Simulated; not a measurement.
# Hyperfine shifts in NaFeP2O7 from spin-polarised DFT

Aim: the shifts that the unpaired electrons of Fe give to the NMR lines of 31P, 23Na and 17O in NaFeP2O7 at 298 K.

Main program and level: unnamed code; DFT, PBEsol+U, plane-wave PAW, default files (PAW set soft_2), collinear spin, scalar-relativistic.

### 1. Starting point

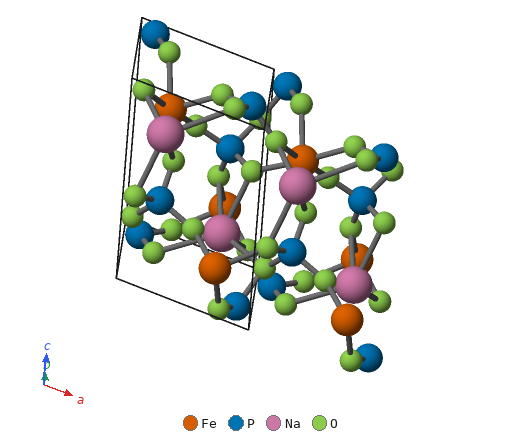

The cell as given, slightly off an axis (iron orange, phosphorus blue, sodium pink, oxygen green). 2×1×1 cells are drawn. Some periodic images of atoms are drawn too.

The cell is a computed entry of the Materials Project; it need not be the form that is stable at ambient conditions. The atoms were relaxed beforehand at this level of theory at fixed cell, with all moments parallel.

### 2. Saturated spin state

The hyperfine field is read from the state with all Fe moments parallel, which stands for the saturated paramagnet. A Hubbard U holds the open shell closer to the ion than the plain functional does, which changes how much spin reaches the ligands.

input.yaml reads:

```yaml
crystal:
  lattice:
    - [4.9052346295, 0.0, 0.0]
    - [0.0, 8.2568380004, 0.0]
    - [-2.1087734285, 0.0, 6.8511858487]
  atoms:
    - { symbol: Fe, position: [0.281642519, 0.5008646081, 0.7649580685], spin: 5.0 }
    - { symbol: Fe, position: [0.718357481, 0.0008646081, 0.2350419315], spin: 5.0 }
    - { symbol: P, position: [0.7339403206, 0.7345791931, 0.6140695426] }
    - { symbol: P, position: [0.2660596794, 0.2345791931, 0.3859304574] }
    - { symbol: P, position: [0.8844985967, 0.3061130444, 0.9960561953] }
    - { symbol: P, position: [0.1155014033, 0.8061130444, 0.0039438047] }
    - { symbol: Na, position: [0.7248934541, 0.585429624, 0.2353306277] }
    - { symbol: Na, position: [0.2751065459, 0.085429624, 0.7646693723] }
    - { symbol: O, position: [0.0685660961, 0.353016056, 0.2195036368] }
    - { symbol: O, position: [0.9314339039, 0.853016056, 0.7804963632] }
    - { symbol: O, position: [0.0870975236, 0.0865091564, 0.4070833454] }
    - { symbol: O, position: [0.9129024764, 0.5865091564, 0.5929166546] }
    - { symbol: O, position: [0.9176798593, 0.8137267106, 0.1327769487] }
    - { symbol: O, position: [0.0823201407, 0.3137267106, 0.8672230513] }
    - { symbol: O, position: [0.7651962512, 0.1358683419, 0.0037067305] }
    - { symbol: O, position: [0.2348037488, 0.6358683419, 0.9962932695] }
    - { symbol: O, position: [0.6568616476, 0.4381155785, 0.9527503829] }
    - { symbol: O, position: [0.3431383524, 0.9381155785, 0.0472496171] }
    - { symbol: O, position: [0.6600050029, 0.8363137547, 0.4281107573] }
    - { symbol: O, position: [0.3399949971, 0.3363137547, 0.5718892427] }
    - { symbol: O, position: [0.528306641, 0.1892719324, 0.3255155931] }
    - { symbol: O, position: [0.471693359, 0.6892719324, 0.6744844069] }
magnetization:
  spin_polarized: true
kpoints:
  mp_grid: { grid: [5, 3, 4] }
scf:
  lower_state_search: "off"
  occupations: { method: fermi_dirac, width: 0.02 }
hamiltonian:
  xc: pbesol
  hubbard: [{ species: Fe, l: d, u_eff: 4 }]
output:
  efg:
    contact_densities: true
    quadrupole_moments_barn: { Na: 0.104, O: -0.02558 }
  forces: false
  write_density: true
  write_potential: true
  elf: true
  volumetric_format: npy
```

Started as:

```sh
$ dft run input.yaml --threads 4 --pin off --max-ram 16384MiB --backend cpu --events-out ev --progress --plain --runs-dir out
```

Numbers of over 12 decimals in the logs are rounded to 6 here.

The program printed:

```text
[a pick of lines, long numbers rounded; other set-up, energy and force rows are left out]
Functional definition: PBEsol
Crystal: 22 atoms, lattice volume = 277.485 Å³
Basis set: ecut = 420 eV, 5411 PW (Γ)
Symmetry: 2 space group operations
Magnetic group: BNS 4.7 (UNI 14), of the structure as read, at distance tolerance 6.5e-5 Å
k-points: 22 of 60 (time reversal used)
Functional: x = pbesol(κ = 0.804, μ = 0.123457), c = pbesol(β = 0.046)
SCF iter   1: F=—  HF=-22678.264956 eV  |F-HF|=—  |Δ(HF+E_count)|=         —  Δρ=1.77e-1 (↑4.78e-2 ↓1.77e-1)  dr2=1.42e2  dr2_m=1.60e1  M=6.371 μB ∫|m|=6.564 μB  β_m=0.30  ethr=3.10e-3  ⟨swp⟩=7.1  Hψ=20641  notcnv=0  defer=116
preconditioner: auto → Kerker (q_TF=auto, 2.473 Å⁻¹)  [metal: Δε(μ)=0.003 eV  Ē_g=17.222 eV  σ=0.020 eV  W_gap=0.03  n_scr=70 (ndim 8)  ℏωp=25.8 eV  f_vac=0.084  D(μ)=17.88/eV (n_scr^D=178)]
SCF iter   2: F=—  HF=-22673.162051 eV  |F-HF|=—  |Δ(HF+E_count)|=    5.10e0  Δρ=6.24e-2 (↑4.32e-2 ↓6.24e-2)  dr2=2.26e1  dr2_m=1.09e0  M=10.000 μB ∫|m|=10.003 μB  β_m=1.00  ethr=3.10e-3  ⟨swp⟩=3.8  Hψ=10309  notcnv=0  defer=843
preconditioner: auto → Resta (q_TF=auto, 2.473 Å⁻¹)  ε∞=3.2  [insulator: Δε(μ)=2.599 eV  Ē_g=17.285 eV  σ=0.020 eV  W_gap=1.00  n_scr=70 (ndim 8)  ℏωp=25.8 eV  f_vac=0.083  D(μ)=0.00/eV (n_scr^D=0)  ε∞_Penn≈3.2]
SCF iter   3: F=—  HF=-22668.737035 eV  |F-HF|=—  |Δ(HF+E_count)|=    4.43e0  Δρ=2.75e-2 (↑2.75e-2 ↓2.73e-2)  dr2=7.11e0  dr2_m=9.78e-3  M=10.000 μB ∫|m|=10.013 μB  β_m=0.30  ethr=3.10e-3  ⟨swp⟩=3.0  Hψ=9173  notcnv=0  defer=858
SCF iter   4: F=—  HF=-22668.031793 eV  |F-HF|=—  |Δ(HF+E_count)|=   7.05e-1  Δρ=1.82e-2 (↑1.19e-2 ↓1.82e-2)  dr2=1.50e0  dr2_m=1.01e-1  M=10.000 μB ∫|m|=10.009 μB  β_m=0.30  ethr=3.10e-3  ⟨swp⟩=3.1  Hψ=9103  notcnv=0  defer=863
SCF iter   5: F=—  HF=-22668.066797 eV  |F-HF|=—  |Δ(HF+E_count)|=   3.50e-2  Δρ=9.98e-3 (↑6.77e-3 ↓9.98e-3)  dr2=6.65e-1  dr2_m=1.58e-2  M=10.000 μB ∫|m|=10.019 μB  β_m=1.00  ethr=9.73e-4  ⟨swp⟩=3.0  Hψ=8476  notcnv=0  defer=865
SCF iter   6: F=—  HF=-22668.058407 eV  |F-HF|=—  |Δ(HF+E_count)|=   8.39e-3  Δρ=4.29e-3 (↑4.29e-3 ↓3.64e-3)  dr2=1.82e-1  dr2_m=1.47e-3  M=10.000 μB ∫|m|=10.021 μB  β_m=0.30  ethr=4.32e-4  ⟨swp⟩=2.2  Hψ=5929  notcnv=0  defer=865
SCF iter   7: F=—  HF=-22668.105886 eV  |F-HF|=—  |Δ(HF+E_count)|=   4.75e-2  Δρ=2.26e-3 (↑2.26e-3 ↓1.57e-3)  dr2=1.85e-2  dr2_m=4.44e-3  M=10.000 μB ∫|m|=10.022 μB  β_m=0.30  ethr=1.18e-4  ⟨swp⟩=3.6  Hψ=6758  notcnv=0  defer=865
SCF iter   8: F=—  HF=-22668.148715 eV  |F-HF|=—  |Δ(HF+E_count)|=   4.28e-2  Δρ=2.73e-3 (↑9.43e-4 ↓2.73e-3)  dr2=1.62e-2  dr2_m=6.04e-3  M=10.000 μB ∫|m|=10.022 μB  β_m=0.30  ethr=1.20e-5  ⟨swp⟩=2.8  Hψ=7842  notcnv=0  defer=863
SCF iter   9: F=—  HF=-22668.166253 eV  |F-HF|=—  |Δ(HF+E_count)|=   1.75e-2  Δρ=1.36e-3 (↑7.10e-4 ↓1.36e-3)  dr2=3.00e-3  dr2_m=2.26e-3  M=10.000 μB ∫|m|=10.024 μB  β_m=1.00  ethr=1.05e-5  ⟨swp⟩=2.5  Hψ=6743  notcnv=0  defer=863
SCF iter  10: F=—  HF=-22668.178189 eV  |F-HF|=—  |Δ(HF+E_count)|=   1.19e-2  Δρ=4.46e-4 (↑4.46e-4 ↓3.90e-4)  dr2=1.82e-3  dr2_m=8.66e-5  M=10.000 μB ∫|m|=10.026 μB  β_m=1.00  ethr=1.95e-6  ⟨swp⟩=2.6  Hψ=7527  notcnv=0  defer=863
SCF iter  11: F=—  HF=-22668.181817 eV  |F-HF|=—  |Δ(HF+E_count)|=   3.63e-3  Δρ=3.20e-4 (↑1.78e-4 ↓3.20e-4)  dr2=1.06e-4  dr2_m=1.28e-4  M=10.000 μB ∫|m|=10.027 μB  β_m=1.00  ethr=1.18e-6  ⟨swp⟩=2.4  Hψ=7044  notcnv=0  defer=863
SCF iter  12: F=—  HF=-22668.183761 eV  |F-HF|=—  |Δ(HF+E_count)|=   1.94e-3  Δρ=8.48e-5 (↑3.84e-5 ↓8.48e-5)  dr2=2.41e-5  dr2_m=3.35e-6  M=10.000 μB ∫|m|=10.027 μB  β_m=1.00  ethr=6.88e-8  ⟨swp⟩=2.7  Hψ=7582  notcnv=0  defer=863
SCF iter  13: F=—  HF=-22668.185225 eV  |F-HF|=—  |Δ(HF+E_count)|=   1.46e-3  Δρ=6.93e-5 (↑2.61e-5 ↓6.93e-5)  dr2=2.43e-5  dr2_m=1.97e-6  M=10.000 μB ∫|m|=10.027 μB  β_m=0.30  ethr=1.57e-8  ⟨swp⟩=2.1  Hψ=7512  notcnv=0  defer=863
SCF iter  14: F=—  HF=-22668.185944 eV  |F-HF|=—  |Δ(HF+E_count)|=   7.20e-4  Δρ=6.76e-5 (↑2.00e-5 ↓6.76e-5)  dr2=1.14e-5  dr2_m=2.98e-6  M=10.000 μB ∫|m|=10.027 μB  β_m=0.65  ethr=1.57e-8  ⟨swp⟩=2.2  Hψ=6364  notcnv=0  defer=863
SCF iter  15: F=—  HF=-22668.186786 eV  |F-HF|=—  |Δ(HF+E_count)|=   8.41e-4  Δρ=6.75e-5 (↑3.12e-5 ↓6.75e-5)  dr2=1.70e-5  dr2_m=2.13e-6  M=10.000 μB ∫|m|=10.027 μB  β_m=0.65  ethr=7.39e-9  ⟨swp⟩=2.9  Hψ=9151  notcnv=0  defer=863
SCF iter  16: F=—  HF=-22668.186787 eV  |F-HF|=—  |Δ(HF+E_count)|=   1.50e-6  Δρ=5.04e-5 (↑1.68e-5 ↓5.04e-5)  dr2=6.88e-6  dr2_m=1.20e-6  M=10.000 μB ∫|m|=10.027 μB  β_m=0.67  ethr=7.39e-9  ⟨swp⟩=2.1  Hψ=7197  notcnv=0  defer=863
SCF iter  17: F=—  HF=-22668.186788 eV  |F-HF|=—  |Δ(HF+E_count)|=   9.92e-7  Δρ=2.17e-5 (↑7.92e-6 ↓2.17e-5)  dr2=1.42e-6  dr2_m=2.05e-7  M=10.000 μB ∫|m|=10.027 μB  β_m=0.84  ethr=4.47e-9  ⟨swp⟩=2.1  Hψ=5168  notcnv=0  defer=863
SCF iter  18: F=—  HF=-22668.186788 eV  |F-HF|=—  |Δ(HF+E_count)|=   2.13e-7  Δρ=8.68e-6 (↑7.13e-6 ↓8.68e-6)  dr2=4.79e-7  dr2_m=1.13e-8  M=10.000 μB ∫|m|=10.027 μB  β_m=0.64  ethr=9.24e-10  ⟨swp⟩=2.9  Hψ=6931  notcnv=0  defer=863
SCF iter  19: F=-22668.186788 eV  HF=-22668.186788 eV  |F-HF|=1.52e-9  |Δ(HF+E_count)|=   9.42e-8  Δρ=6.74e-7 (↑6.74e-7 ↓6.17e-7)  dr2=3.91e-9  dr2_m=1.89e-10  M=10.000 μB ∫|m|=10.027 μB  ethr=6.49e-11  ⟨swp⟩=15.3  Hψ=26914  notcnv=0
[...]
atom   4  P  V_zz =    +4.825014   η = 0.2864   by run symmetry: allowed
            electrostatic potential = -1488.142114 V   contact ρ = 15949.638466 e/Å³   contact ρ_s (e/Å³): all electrons +0.535753, valence +0.525781
  atom   5  P  V_zz =    +5.617597   η = 0.2282   by run symmetry: allowed
            electrostatic potential = -1488.162518 V   contact ρ = 15949.959238 e/Å³   contact ρ_s (e/Å³): all electrons +0.359751, valence +0.353753
  atom   6  P  V_zz =    +5.617597   η = 0.2282   by run symmetry: allowed
            electrostatic potential = -1488.162518 V   contact ρ = 15949.959238 e/Å³   contact ρ_s (e/Å³): all electrons +0.359751, valence +0.353753
  atom   7  Na V_zz =    -0.904449   η = 0.8733   by run symmetry: allowed   C_q = -2.2744 MHz
            electrostatic potential = -977.868293 V   contact ρ = 5875.721166 e/Å³   contact ρ_s (e/Å³): all electrons +0.021572, valence +0.021351
  atom   8  Na V_zz =    -0.904449   η = 0.8733   by run symmetry: allowed   C_q = -2.2744 MHz
            electrostatic potential = -977.868293 V   contact ρ = 5875.721166 e/Å³   contact ρ_s (e/Å³): all electrons +0.021572, valence +0.021351
  atom   9  O  V_zz =   +12.365727   η = 0.5829   by run symmetry: allowed   C_q = -7.6485 MHz
            electrostatic potential = -618.197372 V   contact ρ = 2141.915065 e/Å³   contact ρ_s (e/Å³): all electrons +0.097420, valence +0.115700
  atom  10  O  V_zz =   +12.365727   η = 0.5829   by run symmetry: allowed   C_q = -7.6485 MHz
            electrostatic potential = -618.197372 V   contact ρ = 2141.915065 e/Å³   contact ρ_s (e/Å³): all electrons +0.097420, valence +0.115700
  atom  11  O  V_zz =    +9.194170   η = 0.5887   by run symmetry: allowed   C_q = -5.6868 MHz
            electrostatic potential = -619.427285 V   contact ρ = 2142.709092 e/Å³   contact ρ_s (e/Å³): all electrons +0.690355, valence +0.836871
  atom  12  O  V_zz =    +9.194170   η = 0.5887   by run symmetry: allowed   C_q = -5.6868 MHz
            electrostatic potential = -619.427285 V   contact ρ = 2142.709092 e/Å³   contact ρ_s (e/Å³): all electrons +0.690355, valence +0.836871
  atom  13  O  V_zz =    +9.426367   η = 0.2548   by run symmetry: allowed   C_q = -5.8304 MHz
            electrostatic potential = -619.520442 V   contact ρ = 2142.630098 e/Å³   contact ρ_s (e/Å³): all electrons +0.667162, valence +0.784927
  atom  14  O  V_zz =    +9.426367   η = 0.2548   by run symmetry: allowed   C_q = -5.8304 MHz
            electrostatic potential = -619.520442 V   contact ρ = 2142.630098 e/Å³   contact ρ_s (e/Å³): all electrons +0.667162, valence +0.784927
  atom  15  O  V_zz =    +9.075326   η = 0.4120   by run symmetry: allowed   C_q = -5.6133 MHz
            electrostatic potential = -619.490407 V   contact ρ = 2142.928489 e/Å³   contact ρ_s (e/Å³): all electrons +0.695993, valence +0.825748
  atom  16  O  V_zz =    +9.075326   η = 0.4120   by run symmetry: allowed   C_q = -5.6133 MHz
            electrostatic potential = -619.490407 V   contact ρ = 2142.928489 e/Å³   contact ρ_s (e/Å³): all electrons +0.695993, valence +0.825748
  atom  17  O  V_zz =    +9.699884   η = 0.3269   by run symmetry: allowed   C_q = -5.9996 MHz
            electrostatic potential = -619.487798 V   contact ρ = 2142.222270 e/Å³   contact ρ_s (e/Å³): all electrons +0.774249, valence +0.892735
  atom  18  O  V_zz =    +9.699884   η = 0.3269   by run symmetry: allowed   C_q = -5.9996 MHz
            electrostatic potential = -619.487798 V   contact ρ = 2142.222270 e/Å³   contact ρ_s (e/Å³): all electrons +0.774249, valence +0.892735
  atom  19  O  V_zz =   +10.305103   η = 0.2207   by run symmetry: allowed   C_q = -6.3739 MHz
            electrostatic potential = -619.435438 V   contact ρ = 2142.107015 e/Å³   contact ρ_s (e/Å³): all electrons +0.898087, valence +1.028164
  atom  20  O  V_zz =   +10.305103   η = 0.2207   by run symmetry: allowed   C_q = -6.3739 MHz
            electrostatic potential = -619.435438 V   contact ρ = 2142.107015 e/Å³   contact ρ_s (e/Å³): all electrons +0.898087, valence +1.028164
  atom  21  O  V_zz =    +9.744634   η = 0.1620   by run symmetry: allowed   C_q = -6.0273 MHz
            electrostatic potential = -619.623787 V   contact ρ = 2142.712542 e/Å³   contact ρ_s (e/Å³): all electrons +0.813043, valence +0.954642
  atom  22  O  V_zz =    +9.744634   η = 0.1620   by run symmetry: allowed   C_q = -6.0273 MHz
            electrostatic potential = -619.623787 V   contact ρ = 2142.712542 e/Å³   contact ρ_s (e/Å³): all electrons +0.813043, valence +0.954642
--- Band table (eV; the first three rows and the last of 44) ---
  k-point 0 ↑: bands = ["-87.0802", "-87.0802", "-53.2001", "-53.2001", "-53.1477", "-53.1477", "-53.1024", "-53.1024", "-44.7594", "-44.7594", "-17.2525", "-17.2298", "-16.9128", "-16.8775", "-16.8679", "-16.8562", "-16.8515", "-16.7668", "-15.8720", "-15.8212", "-14.7102", "-14.5809", "-14.1798", "-13.8721", "-13.8612", "-13.8457", "-13.7931", "-13.7725", "-13.7584", "-13.7333", "-5.9280", "-5.6338", "-4.4311", "-3 [...]
  k-point 1 ↑: bands = ["-87.0802", "-87.0802", "-53.2001", "-53.2001", "-53.1477", "-53.1477", "-53.1024", "-53.1024", "-44.7594", "-44.7594", "-17.2723", "-17.1954", "-16.9172", "-16.8718", "-16.8689", "-16.8584", "-16.8366", "-16.7709", "-15.9026", "-15.8703", "-14.6718", "-14.5656", "-14.1268", "-13.8935", "-13.8605", "-13.8347", "-13.8179", "-13.7769", "-13.7588", "-13.7316", "-5.9489", "-5.7215", "-4.3965", "-3 [...]
  k-point 2 ↑: bands = ["-87.0802", "-87.0802", "-53.2001", "-53.2001", "-53.1477", "-53.1477", "-53.1024", "-53.1024", "-44.7594", "-44.7594", "-17.2799", "-17.1733", "-16.9212", "-16.8702", "-16.8685", "-16.8599", "-16.8070", "-16.7872", "-15.9292", "-15.9213", "-14.6287", "-14.5592", "-14.0509", "-13.9310", "-13.8594", "-13.8475", "-13.8212", "-13.7882", "-13.7551", "-13.7309", "-5.9585", "-5.8173", "-4.3455", "-3 [...]
  k-point 21 ↓: bands = ["-82.0097", "-82.0097", "-48.2209", "-48.2209", "-48.1861", "-48.1861", "-48.1652", "-48.1652", "-44.7586", "-44.7586", "-17.1670", "-17.1233", "-16.8823", "-16.8733", "-16.8622", "-16.8524", "-16.8193", "-16.7797", "-15.7082", "-15.6878", "-14.5083", "-14.4784", "-13.9742", "-13.9333", "-13.7416", "-13.7073", "-13.6364", "-13.6347", "-13.5874", "-13.5705", "-5.5974", "-5.5457", "-3.4105", "- [...]
Occupation matrices written to <dir>
[key lines of the parts left out:]
SCF converged after 19 iterations
Magnetization: 10.0000 μB (82.0000 up, 72.0000 down)
Free energy (F): -22668.186788 eV
Fermi energy:    4.928157 eV
```

Run time: 97 s. Hardware: 4 threads of Arm Neoverse V1, shared host; peak memory 1.6 GiB.

The cell holds 10.00 μB on 2 Fe, so S = 2.50. The contact field is B = (2μ₀/3) μB ρ_s, 7.769 T for 1 e/Å³, and A_iso = γB/(2πS) sums over all ions. The valence part leaves out the polarisation of the shells that the files keep in the core (H has none; for Li and Na most or all inner electrons count as valence):

```tsv
site	atom	atoms in cell	links to Fe	field (T)	valence part (T)	A_iso (MHz)
P(1)	3	2	3 Fe through links of 131° (1), 142° (1) and 157° (1)	4.16	4.08	28.7
P(2)	5	2	3 Fe through links of 131 to 134° (2) and 143° (1)	2.80	2.75	19.3
Na	7	2	3 Fe through links of 96 to 102° (3), 109° (1) and 130° (1)	0.168	0.166	0.755
O(1)	9	2	no Fe within 3.2 Å	0.757	0.899	-1.75
O(2)	11	2	bonded to 1 Fe at 2.00 Å	5.36	6.50	-12.4
O(3)	13	2	bonded to 1 Fe at 2.07 Å	5.18	6.10	-12.0
O(4)	15	2	bonded to 1 Fe at 2.07 Å	5.41	6.42	-12.5
O(5)	17	2	bonded to 1 Fe at 2.00 Å	6.02	6.94	-13.9
O(6)	19	2	bonded to 1 Fe at 2.02 Å	6.98	7.99	-16.1
O(7)	21	2	bonded to 1 Fe at 2.02 Å	6.32	7.42	-14.6
```

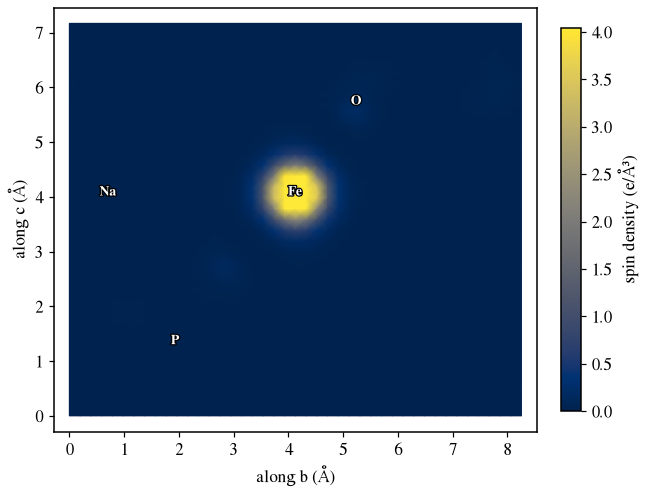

Spin density in the bc plane at fractional x = 0.266, with atoms of Fe and P and Na and O within 0.2 Å of it. The map starts off the cell's origin, so that atoms lie inside it.

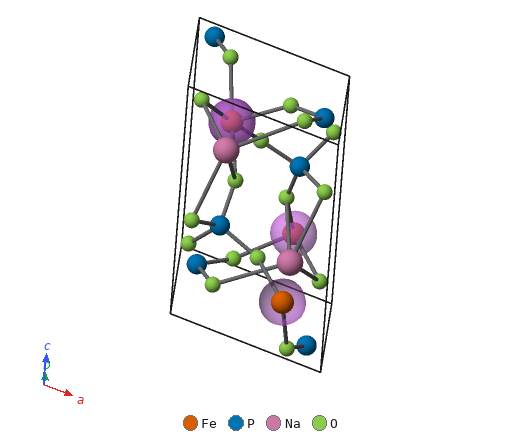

Surface of spin density = 0.6 e/Å³, which holds about 70 % of the integral of its size.

[end of part 1 of 2]

[Logs are printed without paths, hosts, clocks, repeated set-up lines and the standing remarks that a program may print on its own settings, such as how far it seeks lower states.]

[Hosts, paths, dates, database ids (printed as entryN), source tags and the programs' standing remarks are cut or masked in the printed files.]
